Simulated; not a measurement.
Single-point calculation, with input and output: Na₃Cl₂ (charge +1)

Na₃Cl₂, charge +1, computed with RKS PBE-D4/def2-TZVP.

The geometry comes from this level: r2SCAN-D4/def2-SVP. Figures and captions count atoms from 1; the log counts them from 0 in places.

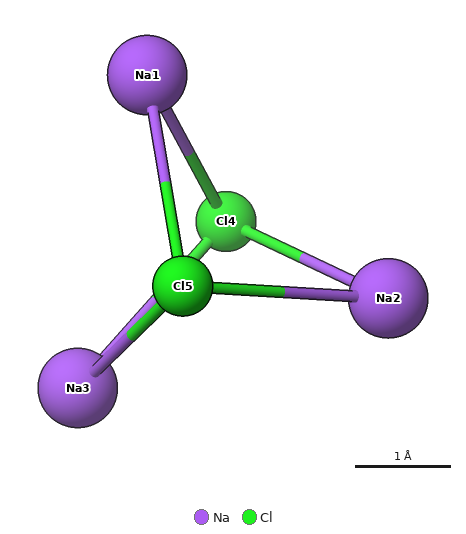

**Figure 1.** The structure as given in the input (ball-and-stick view, seen at a tilt; atoms are numbered from 1 in the order of the input). Sticks mark near contacts. Bond lengths as drawn: Cl–Na 2.63 Å.

## Input file
```yaml
crystal:
  periodic: [false, false, false]
  atoms:
    - {symbol: Na, position_ang: [0.527501, 1.079574, -1.596517]}
    - {symbol: Na, position_ang: [-1.831362, -0.792338, 0.109745]}
    - {symbol: Na, position_ang: [1.303808, -0.287191, 1.486851]}
    - {symbol: Cl, position_ang: [-0.568594, 1.421672, 0.773346]}
    - {symbol: Cl, position_ang: [0.568647, -1.421706, -0.773424]}
basis:
  gaussian: {orbitals: def2-TZVP, initial_orbitals: start.molden}
total_charge: 1
hamiltonian: {xc: pbe, dispersion: d4}
scf: {omitted_lower_state_checks: [starts]}
output: {forces: true, orbitals: {seedname: orbitals}}
```

Run on 4 threads of Arm Neoverse V2, 23 GiB of memory available, shared host.

Launched with:
```bash
dft run in.yaml --threads 4 --pin off --events-out ev --progress --plain --max-ram 4787MiB
```

## Log
```
Functional definition: PBE
  name "PBE"
  cite "Perdew, Burke & Ernzerhof, Phys. Rev. Lett. 77, 3865 (1996) doi:10.1103/PhysRevLett.77.3865"
  parent pbe
  parameter kappa = 0.804
  parameter beta = 0.06672455060314922
  exchange = pbe_x(kappa = kappa, mu = beta*pi^2/3)
  correlation = pbe_c(beta = beta)
these checks for a lower state are left out or cut short: starts
1343 factors; their error is unknown
mean field evaluation 1: about -38276.4954 eV, gradient 1.3e1 eV
mean field evaluation 2: about -38276.5740 eV, gradient 1.2e-1 eV
mean field evaluation 4: about -38276.5616 eV, gradient 2.7e-4 eV
mean field -38276.56159537 eV, -1406.6376938445 hartree, gradient 2.3e-5 eV, S^2 0.000000; 0 other end points of the search recorded, 0 dependent functions left out
the calculation of the forces begins
reference -38276.56171720 eV, -1406.6376983219 hartree; 33, 33 occupied and 137, 137 virtual orbitals, 1343 factors
Total energy: -38276.69861014 eV, -1406.6427290444 hartree
Atom 0 at     0.527501     1.079574    -1.596517 Å, force     0.008048     0.016264    -0.024503 eV/Å
Atom 1 at    -1.831362    -0.792338     0.109745 Å, force    -0.027060    -0.011672     0.001708 eV/Å
Atom 2 at     1.303808    -0.287191     1.486851 Å, force     0.019559    -0.004646     0.022239 eV/Å
Atom 3 at    -0.568594     1.421672     0.773346 Å, force    -0.037558     0.092706     0.050708 eV/Å
Atom 4 at     0.568647    -1.421706    -0.773424 Å, force     0.037011    -0.092653    -0.050152 eV/Å
Dipole moment:    -0.000133     0.000028     0.000155 e Å
Checks for a lower state left out: starts
```

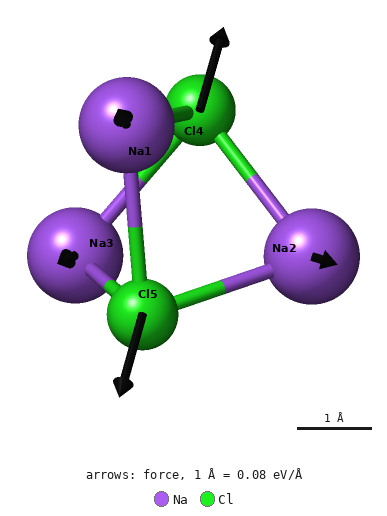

**Figure 2.** Forces on the atoms as black arrows (ball-and-stick view, seen at a tilt; atoms are numbered from 1 in the order of the input). The largest act on Cl4, Cl5 (0.11 eV/Å). The geometry is not a stationary point of this energy.

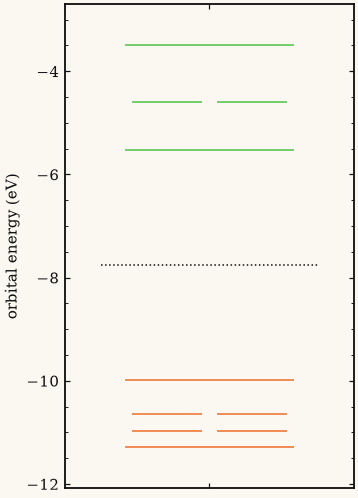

**Figure 3.** Orbital energies near the frontier; the dotted line parts filled from empty levels, and levels within 0.02 eV of each other stand side by side. Highest filled −9.99 eV, lowest empty −5.53 eV, 4.46 eV apart.

## Key numbers

```csv
quantity,value
outcome,converged
total energy,−38276.6986 eV
mean-field energy,−38276.5617 eV
dispersion energy,−0.1369 eV
SCF solution under orbital rotations,stable
HOMO,−9.99 eV
LUMO,−5.53 eV
largest force (length of the vector),0.112 eV/Å
wall time,2.1 s (CPU time 7.7 s)
peak memory,0.26 GiB
```
